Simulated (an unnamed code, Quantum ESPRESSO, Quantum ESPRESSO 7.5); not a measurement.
# Al(110), 7 layers: vacuum level and surface dipole

Aim: the work function of each face of Al(110), 7 layers, and how it moves with functional, pseudopotentials and boundary condition.

Main program and level: Quantum ESPRESSO 7.5; plane-wave DFT, PBE, GBRV ultrasoft pseudopotentials (geometry and cross-check by the unnamed code with PAW datasets; geometry under PBE).

The experiments to compare with:

“Properties of real metallic surfaces: Effects of density functional semilocality and van der Waals nonlocality” (2017, arxiv:1702.08515) quotes from earlier work for Al (clean (110) face): work function (clean (110) face) 4.23 eV.

### 1. The starting structure

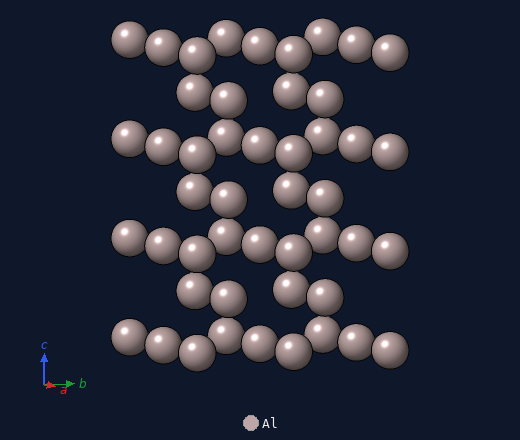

The starting structure, seen from the side, with the c axis up (aluminium light grey). 2×2×1 cells are drawn. Some periodic images of atoms are drawn too.

The cell holds 7 atoms: 7 Al. Its edges and angles: a = 4.050 Å, b = 2.864 Å, c = 24.591 Å, α = 90.0°, β = 90.0°, γ = 90.0°. It derives from Al. Vacuum lies along c.

### 2. Geometry from the unnamed code

A relaxation in the unnamed code fixes the structure of this slab for the runs on it.

File input.yaml:

```yaml
crystal:
  lattice:
    - [4.05, 0.0, 0.0]
    - [0.0, 2.8637824638, 0.0]
    - [0.0, 0.0, 24.5913473914]
  atoms:
    - { symbol: Al, position: [0.0, 0.0, 0.3253176767] }
    - { symbol: Al, position: [0.5, 0.5, 0.3835451178] }
    - { symbol: Al, position: [0.0, 0.0, 0.4417725589] }
    - { symbol: Al, position: [0.5, 0.5, 0.5] }
    - { symbol: Al, position: [0.0, 0.0, 0.5582274411] }
    - { symbol: Al, position: [0.5, 0.5, 0.6164548822] }
    - { symbol: Al, position: [0.0, 0.0, 0.6746823233] }
kpoints:
  mp_grid: { grid: [8, 8, 1] }
hamiltonian:
  xc: pbe
scf:
  occupations: { method: fermi_dirac, width: 0.1 }
  convergence: { dr2_threshold: 1.0e-08 }
efield:
  axis: 3
  dipole_correction: true
  ramp_position: 0.97
  ramp_width: 0.04
relax:
  f_tol: 0.01
  constraints: [{ sites: [2, 3, 4] }]
output:
  write_potential: true
  write_density: true
  volumetric_format: npy
```

Started as:

```bash
dft run input.yaml --threads 2 --pin off --max-ram 4096MiB --backend cpu --events-out ev --progress --plain --runs-dir out
```

Numbers of over 12 decimals in the logs are rounded to 6 here.

The program printed:

```text
Engine: dft, aarch64-unknown-linux-gnu
Pseudopotentials: kind: paw
Pseudopotential: Al, paw, valence charge 3, recommended cutoff 420 eV (normal), Al.paw
Functional definition: PBE
  parameter kappa = 0.804
  parameter beta = 0.066725
  exchange = pbe_x(kappa = kappa, mu = beta*pi^2/3)
  correlation = pbe_c(beta = beta)
Crystal: 7 atoms, lattice volume = 285.218 Å³
Basis set: ecut = 420 eV, 5603 PW (Γ), exchange–correlation on 60×40×360 points (8 copies of the dense FFT grid, shifted against one another)
Bands: 18, of which v1, the nominal top of the filled ones, is band 11 counted from 1 (10 counted from 0)
Symmetry: 4 space group operations
k-points: 25 of 64
Non-local potential: Al, projectors of the file, l = 0: 2, l = 1: 2, l = 2: 1
PAW form: soft (Blöchl's): semilocal exchange-correlation on the pseudo side does not see the compensation charge
PAW one-centre angular grid: Al, 110 points (default); XC on 64 Gauss nodes
Initial density: superposition of atomic densities (neutral atoms: chi_scale 0, normalization atom), corrected by the library's trained network
Initial wavefunctions: pseudopotential atomic-orbital guess
Functional: x = pbe(κ = 0.804, μ = 0.219515), c = pbe(β = 0.066725)
SCF iter   1: F=—  HF=-3761.105169 eV  |F-HF|=—  |Δ(HF+E_count)|=         —  Δρ=1.21e-3  dr2=1.68e-2  ethr=1.77e-3  p=-0.000 e·Å  D=-1.60e-4 V/Å  ΔV_dip=0.00 eV  dr2_dipole=1.49e-5  V_vac-E_F(+/−)=3.97/3.97 eV  ⟨swp⟩=9.2  Hψ=3249  notcnv=0
efield: sawtooth ramp at fractional position 0.9700 (set: `efield.ramp_position`, or a place that a band, a saddle search or an elastic batch's reference lends), width 0.0400; the density the first Hamiltonian is built on has a dipole p = -0.000 e·Å; the dipole correction subtracts the counter field D = -1.60e-4 V/Å, which shifts the + side's vacuum level by +0.00 eV against the − side's; the planar-averaged density in the ramp window peaks in size at 2.4e-5 e/Å³
preconditioner: auto → LDOS  [metal: Δε(μ)=0.022 eV  Ē_g=6.384 eV  σ=0.100 eV  W_gap=0.06  n_scr=26 (ndim 8)  ℏωp=10.1 eV  f_vac=0.468  D(μ)=2.80/eV (n_scr^D=10)  β→1.0]
SCF iter   2: F=—  HF=-3761.104251 eV  |F-HF|=—  |Δ(HF+E_count)|=   9.18e-4  Δρ=4.09e-4  dr2=1.25e-3  ethr=7.98e-5  p=0.000 e·Å  D=5.32e-6 V/Å  ΔV_dip=-0.00 eV  dr2_dipole=1.54e-6  V_vac-E_F(+/−)=3.95/3.95 eV  ⟨swp⟩=2.8  Hψ=937  notcnv=0  defer=5
SCF iter   3: F=—  HF=-3761.104335 eV  |F-HF|=—  |Δ(HF+E_count)|=   8.34e-5  Δρ=1.10e-4  dr2=8.88e-5  ethr=5.97e-6  p=-0.000 e·Å  D=-6.17e-6 V/Å  ΔV_dip=0.00 eV  dr2_dipole=6.59e-10  V_vac-E_F(+/−)=3.97/3.97 eV  ⟨swp⟩=2.4  Hψ=728  notcnv=0  defer=5
SCF iter   4: F=—  HF=-3761.104503 eV  |F-HF|=—  |Δ(HF+E_count)|=   1.68e-4  Δρ=2.59e-5  dr2=5.40e-6  ethr=4.23e-7  p=-0.000 e·Å  D=-2.50e-6 V/Å  ΔV_dip=0.00 eV  dr2_dipole=5.86e-9  V_vac-E_F(+/−)=3.97/3.97 eV  ⟨swp⟩=2.3  Hψ=702  notcnv=0  defer=5
SCF iter   5: F=—  HF=-3761.104513 eV  |F-HF|=—  |Δ(HF+E_count)|=   1.03e-5  Δρ=4.97e-6  dr2=1.60e-7  ethr=2.57e-8  p=0.000 e·Å  D=8.73e-8 V/Å  ΔV_dip=-0.00 eV  dr2_dipole=1.32e-11  V_vac-E_F(+/−)=3.97/3.97 eV  ⟨swp⟩=2.6  Hψ=750  notcnv=0  defer=5
SCF iter   6: F=-3761.104513 eV  HF=-3761.104513 eV  |F-HF|=7.07e-9  |Δ(HF+E_count)|=   1.89e-7  Δρ=9.20e-7  dr2=6.20e-9  ethr=4.76e-11  p=0.000 e·Å  D=3.08e-7 V/Å  ΔV_dip=-0.00 eV  dr2_dipole=4.11e-12  V_vac-E_F(+/−)=3.97/3.97 eV  ⟨swp⟩=10.2  Hψ=3159  notcnv=0
SCF 1 converged in 6 iterations: F = -3761.104513 eV  dr2 = 6.20e-9
  greatest PAW one-centre occupation: 0.481 electrons in one spin orbital (limit 2), on the Al atom at site 6 (counted from 0), in its partial waves of l = 0
relax step   1: F+E_penalty+E_count = -3761.10451312 eV  Δ(F+E_penalty+E_count) = +0.000e0 eV  max|allowed force component| = 2.821e-1 eV/Å  Δτ_max = 0.0000 Å  (6 SCF iters, accepted)
Initial density: handed on by an earlier stage of this run
Initial wavefunctions: those handed on with the density
iter 1 solved again at ethr=1.59e-4 eV; its pass at ethr=3.10e-3 eV (dr2=3.33e-2 eV) is discarded
SCF iter   1: F=—  HF=-3761.147057 eV  |F-HF|=—  |Δ(HF+E_count)|=         —  Δρ=1.57e-3  dr2=3.47e-2  ethr=1.59e-4  p=0.000 e·Å  D=3.41e-7 V/Å  ΔV_dip=-0.00 eV  dr2_dipole=2.15e-12  V_vac-E_F(+/−)=4.00/4.00 eV  ⟨swp⟩=2.4  Hψ=2381  notcnv=0  defer=6
efield: sawtooth ramp at fractional position 0.9700 (set: `efield.ramp_position`, or a place that a band, a saddle search or an elastic batch's reference lends), width 0.0400; the density the first Hamiltonian is built on has a dipole p = 0.000 e·Å; the dipole correction subtracts the counter field D = 3.41e-7 V/Å, which shifts the + side's vacuum level by -0.00 eV against the − side's; the planar-averaged density in the ramp window peaks in size at 2.5e-7 e/Å³
preconditioner: auto → LDOS  [metal: Δε(μ)=0.029 eV  Ē_g=6.435 eV  σ=0.100 eV  W_gap=0.07  n_scr=26 (ndim 8)  ℏωp=10.1 eV  f_vac=0.474  D(μ)=2.64/eV (n_scr^D=10)  β→1.0]
SCF iter   2: F=—  HF=-3761.141549 eV  |F-HF|=—  |Δ(HF+E_count)|=   5.51e-3  Δρ=8.77e-4  dr2=8.81e-3  ethr=1.59e-4  p=0.000 e·Å  D=9.49e-7 V/Å  ΔV_dip=-0.00 eV  dr2_dipole=9.96e-9  V_vac-E_F(+/−)=3.97/3.97 eV  ⟨swp⟩=2.4  Hψ=731  notcnv=0  defer=6
SCF iter   3: F=—  HF=-3761.140600 eV  |F-HF|=—  |Δ(HF+E_count)|=   9.49e-4  Δρ=1.19e-4  dr2=7.31e-5  ethr=4.19e-5  p=-0.000 e·Å  D=-3.25e-9 V/Å  ΔV_dip=0.00 eV  dr2_dipole=5.69e-11  V_vac-E_F(+/−)=3.99/3.99 eV  ⟨swp⟩=2.3  Hψ=647  notcnv=0  defer=6
SCF iter   4: F=—  HF=-3761.140775 eV  |F-HF|=—  |Δ(HF+E_count)|=   1.75e-4  Δρ=2.03e-5  dr2=3.09e-6  ethr=3.48e-7  p=0.000 e·Å  D=2.24e-7 V/Å  ΔV_dip=-0.00 eV  dr2_dipole=3.28e-13  V_vac-E_F(+/−)=3.99/3.99 eV  ⟨swp⟩=2.1  Hψ=744  notcnv=0  defer=6
SCF iter   5: F=—  HF=-3761.140784 eV  |F-HF|=—  |Δ(HF+E_count)|=   9.68e-6  Δρ=4.69e-6  dr2=1.55e-7  ethr=1.47e-8  p=0.000 e·Å  D=1.66e-7 V/Å  ΔV_dip=-0.00 eV  dr2_dipole=1.64e-12  V_vac-E_F(+/−)=3.99/3.99 eV  ⟨swp⟩=2.3  Hψ=714  notcnv=0  defer=6
SCF iter   6: F=-3761.140785 eV  HF=-3761.140785 eV  |F-HF|=8.39e-9  |Δ(HF+E_count)|=   1.00e-7  Δρ=1.12e-6  dr2=8.81e-9  ethr=4.76e-11  p=0.000 e·Å  D=1.42e-7 V/Å  ΔV_dip=-0.00 eV  dr2_dipole=3.98e-15  V_vac-E_F(+/−)=3.99/3.99 eV  ⟨swp⟩=10.1  Hψ=3102  notcnv=0
SCF 2 converged in 6 iterations: F = -3761.140785 eV  dr2 = 8.81e-9
  greatest PAW one-centre occupation: 0.476 electrons in one spin orbital (limit 2), on the Al atom at site 0 (counted from 0), in its partial waves of l = 0
relax step   2: F+E_penalty+E_count = -3761.14078459 eV  Δ(F+E_penalty+E_count) = -3.627e-2 eV  max|allowed force component| = 4.017e-2 eV/Å  Δτ_max = 0.0880 Å  (6 SCF iters, accepted)
SCF iter   1: F=—  HF=-3761.142964 eV  |F-HF|=—  |Δ(HF+E_count)|=         —  Δρ=5.41e-4  dr2=7.78e-3  ethr=1.59e-4  p=0.000 e·Å  D=1.44e-7 V/Å  ΔV_dip=-0.00 eV  dr2_dipole=1.21e-13  V_vac-E_F(+/−)=3.98/3.98 eV  ⟨swp⟩=2.1  Hψ=1284  notcnv=0  defer=6
efield: sawtooth ramp at fractional position 0.9700 (set: `efield.ramp_position`, or a place that a band, a saddle search or an elastic batch's reference lends), width 0.0400; the density the first Hamiltonian is built on has a dipole p = 0.000 e·Å; the dipole correction subtracts the counter field D = 1.44e-7 V/Å, which shifts the + side's vacuum level by -0.00 eV against the − side's; the planar-averaged density in the ramp window peaks in size at 1.9e-7 e/Å³
preconditioner: auto → LDOS  [metal: Δε(μ)=0.049 eV  Ē_g=6.407 eV  σ=0.100 eV  W_gap=0.12  n_scr=26 (ndim 8)  ℏωp=10.1 eV  f_vac=0.471  D(μ)=2.55/eV (n_scr^D=8)  β→1.0]
SCF iter   2: F=—  HF=-3761.142163 eV  |F-HF|=—  |Δ(HF+E_count)|=   8.01e-4  Δρ=2.56e-4  dr2=1.10e-3  ethr=3.70e-5  p=-0.000 e·Å  D=-1.06e-6 V/Å  ΔV_dip=0.00 eV  dr2_dipole=1.43e-10  V_vac-E_F(+/−)=3.99/3.99 eV  ⟨swp⟩=2.1  Hψ=816  notcnv=0  defer=6
SCF iter   3: F=—  HF=-3761.142069 eV  |F-HF|=—  |Δ(HF+E_count)|=   9.40e-5  Δρ=4.13e-5  dr2=2.51e-5  ethr=5.23e-6  p=-0.000 e·Å  D=-4.70e-8 V/Å  ΔV_dip=0.00 eV  dr2_dipole=6.88e-11  V_vac-E_F(+/−)=3.98/3.98 eV  ⟨swp⟩=2.3  Hψ=658  notcnv=0  defer=6
SCF iter   4: F=—  HF=-3761.142222 eV  |F-HF|=—  |Δ(HF+E_count)|=   1.52e-4  Δρ=9.46e-6  dr2=9.88e-7  ethr=1.19e-7  p=0.000 e·Å  D=7.62e-8 V/Å  ΔV_dip=-0.00 eV  dr2_dipole=4.67e-14  V_vac-E_F(+/−)=3.98/3.98 eV  ⟨swp⟩=2.3  Hψ=734  notcnv=0  defer=6
SCF iter   5: F=—  HF=-3761.142230 eV  |F-HF|=—  |Δ(HF+E_count)|=   8.81e-6  Δρ=2.76e-6  dr2=3.82e-8  ethr=4.71e-9  p=0.000 e·Å  D=1.37e-7 V/Å  ΔV_dip=-0.00 eV  dr2_dipole=1.55e-14  V_vac-E_F(+/−)=3.98/3.98 eV  ⟨swp⟩=2.4  Hψ=749  notcnv=0  defer=6
SCF iter   6: F=-3761.142231 eV  HF=-3761.142231 eV  |F-HF|=1.82e-10  |Δ(HF+E_count)|=   5.91e-8  Δρ=4.70e-7  dr2=2.85e-9  ethr=4.76e-11  p=0.000 e·Å  D=1.61e-7 V/Å  ΔV_dip=-0.00 eV  dr2_dipole=4.67e-14  V_vac-E_F(+/−)=3.98/3.98 eV  ⟨swp⟩=10.1  Hψ=2968  notcnv=0
SCF 3 converged in 6 iterations: F = -3761.142231 eV  dr2 = 2.85e-9
  greatest PAW one-centre occupation: 0.477 electrons in one spin orbital (limit 2), on the Al atom at site 0 (counted from 0), in its partial waves of l = 0
relax step   3: F+E_penalty+E_count = -3761.14223054 eV  Δ(F+E_penalty+E_count) = -1.446e-3 eV  max|allowed force component| = 5.771e-3 eV/Å  Δτ_max = 0.0225 Å  (6 SCF iters, accepted)
NSCF: frozen V_eff on 25 k-points
the band table was solved once a step of the walk had ended and its energy, with any forces and stress, was formed, with the checks that follow a solve (3718 applications of the Hamiltonian). They found nothing against the state; the energy, forces and stress were not computed again (output.eigenvalues in the input reference)
WARN: The output density's exchange-correlation potential varies sharply where the density is thin. Do not read a vacuum level from v_tot or v_xc, or from such a field of the output density. On a cell that repeats whose density bears no net charge and no dipole along the vacuum's axis use v_es (v_loc + v_h of the components); under efield.dipole_correction with no amplitude use v_es + v_field, which holds any externa [...]
SCF converged after 6 iterations
Free energy (F): -3761.142231 eV
Harris-Foulkes:  -3761.142231 eV  (|F-HF|=1.82e-10)
Internal energy: -3761.055967 eV  (E = F + TS)
E sigma→0 (E₀):  -3761.099099 eV
Entropy (-TS):   -0.086264 eV (-12.323 meV/atom)
Fermi energy:    0.914428 eV
Dipole field:    D = 0.000000 V/Å  (p = 0.000001 e·Å, saw-weighted, corrected)
Work function:   Φ+ = 3.9786 eV   Φ− = 3.9787 eV
Levels:          The Fermi level and band energies are counted from a zero that moves with the ramp; work functions are not
--- Per-component energies (eV) ---
  E_band       = -68.638547
  E_kinetic    = 152.321876
  E_local      = -4837.278329  (includes V_loc(G=0)·N_el)
  E_nonlocal   = 73.196236
  E_hartree    = 2382.847671
  E_xc         = -273.984982
  E_vxc        = -197.095916  (∫ρ·V_xc dr)
  E_paw        = -3271.141964  (= ΣΔE_a)
  E_vpaw       = -25.474868  (= ΣTr[D̂ρ^β])
  E_aug_tail   = -0.000015  (compensation charges beyond the density's cutoff)
  E_efield     = 0.000000  (sawtooth field / dipole correction)
  E_vefield    = -0.000002  (∫n·V_field dr)
  E_ewald      = 2012.983539
  E_smearing   = -0.086264  (= −TS)
  E_closure    = -0.000000  (closes the sum)
  Σ components = -3761.142231   (vs F -3761.142231, Δ=0.00e0)
--- Forces (eV/Å), atoms counted from 1 ---
  atom   1  Al     0.00000000     0.00000000     0.00470277
  atom   2  Al     0.00000000     0.00000000     0.00577050
  atom   3  Al     0.00000000     0.00000000     0.09043241
  atom   4  Al     0.00000000     0.00000000    -0.00000003
  atom   5  Al     0.00000000     0.00000000    -0.09043251
  atom   6  Al     0.00000000     0.00000000    -0.00577053
  atom   7  Al     0.00000000     0.00000000    -0.00470266
  max |Σ_I F_I| component: 5.26e-8 eV/Å
--- Band table (eV; the first three rows and the last of 25) ---
  k-point 0: bands = [... 7 lower, -0.9049, -0.3317, 0.4581, 0.5670, 1.1357, 2.2875, 2.5184, 3.4145, ... 3 higher]
  k-point 1: bands = [... 7 lower, -0.6472, -0.0646, 0.7155, 0.8290, 1.3602, 2.5077, 2.7769, 3.4157, ... 3 higher]
  k-point 2: bands = [... 7 lower, -0.1337, 0.1262, 0.8654, 0.9696, 1.4878, 1.7847, 2.0818, 2.3346, ... 3 higher]
  k-point 24: bands = [... 7 lower, -1.9673, -1.3110, -1.2470, -1.1948, -0.0837, 0.1694, 1.2570, 1.4095, ... 3 higher]
--- Relaxed structure (3 steps of the walk, 3 accepted, 0 SCFs on fresh bases) ---
  F+E_penalty+E_count = -3761.14223054 eV   max|allowed force component| = 5.771e-3 eV/Å
  atoms:
    - { symbol: Al, position: [0.0, 0.0, 0.328061] }
    - { symbol: Al, position: [0.5, 0.5, 0.380864] }
    - { symbol: Al, position: [0.0, 0.0, 0.4417725589] }
    - { symbol: Al, position: [0.5, 0.5, 0.5] }
    - { symbol: Al, position: [0.0, 0.0, 0.5582274411] }
    - { symbol: Al, position: [0.5, 0.5, 0.619136] }
    - { symbol: Al, position: [0.0, 0.0, 0.671939] }
```

Elapsed: 60 s, on 2 threads of Arm Neoverse N1, shared host; peak memory 0.46 GiB.

Relaxation path:

| step | energy less that of the first step (eV) | largest force component (eV/Å) |
| --- | --- | --- |
| 1 | 0.0000 | 0.2821 |
| 2 | -0.0363 | 0.0402 |
| 3 | -0.0377 | 0.0058 |

Forces are held to the 4 operations that the run works with; a distortion that breaks them can't arise in this run.

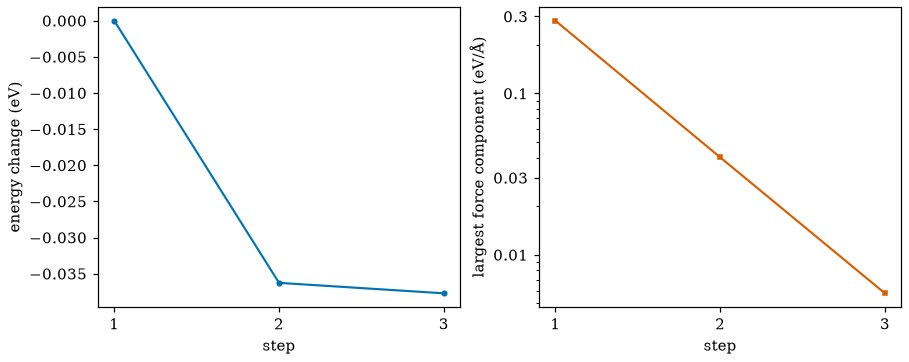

Energy and largest force along the relaxation.

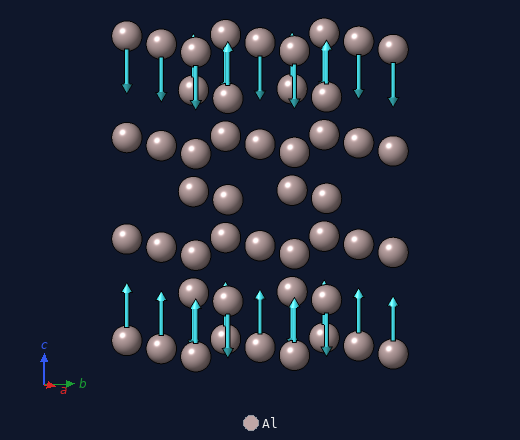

Displacements in the relaxation, exaggerated; the longest in the cell stands for 0.07 Å. 2×2×1 cells are drawn. Some periodic images of atoms are drawn too.

The atoms that moved most (Å):

| atom | dx | dy | dz | length |
| --- | --- | --- | --- | --- |
| Al7 | 0.000 | 0.000 | -0.067 | 0.067 |
| Al1 | 0.000 | 0.000 | 0.067 | 0.067 |
| Al2 | 0.000 | 0.000 | -0.066 | 0.066 |
| Al6 | 0.000 | 0.000 | 0.066 | 0.066 |

The relaxed structure:

```cif
data_structure
_symmetry_space_group_name_H-M 'P 1'
_symmetry_Int_Tables_number 1
_cell_length_a 4.0500
_cell_length_b 2.8638
_cell_length_c 24.5913
_cell_angle_alpha 90.000
_cell_angle_beta 90.000
_cell_angle_gamma 90.000
_cell_volume 285.22
loop_
_atom_site_label
_atom_site_type_symbol
_atom_site_fract_x
_atom_site_fract_y
_atom_site_fract_z
_atom_site_occupancy
Al1 Al 0.00000 0.00000 0.32806 1
Al2 Al 0.50000 0.50000 0.38086 1
Al3 Al 0.00000 0.00000 0.44177 1
Al4 Al 0.50000 0.50000 0.50000 1
Al5 Al 0.00000 0.00000 0.55823 1
Al6 Al 0.50000 0.50000 0.61914 1
Al7 Al 0.00000 0.00000 0.67194 1
```

The relaxation lowers the energy by 5 meV an atom. Held were the atoms numbered 3, 4 and 5; the forces quoted are those on the free ones.

Numbers from this step:

```
free energy                     : -3761.1422 eV
energy at zero smearing         : -3761.0991 eV
smearing term TS                : 0.08626 eV
Fermi energy                    : 0.9144 eV
symmetry operations             : 4
work function of the upper face : 3.979 eV
work function of the lower face : 3.979 eV
dipole along the normal         : 6.37e-7 e·Å
```

[end of part 1 of 4]

[Logs are printed without paths, hosts, clocks, repeated set-up lines and the standing remarks that a program may print on its own settings, such as how far it seeks lower states.]

[Hosts, paths, dates, database ids (printed as entryN), source tags and the programs' standing remarks are cut or masked in the printed files.]

[Maps of the electrostatic potential energy from the unnamed code leave out the sawtooth potential of an applied field or a dipole correction, so their vacuum need not be flat; planar profiles and work functions include it.]
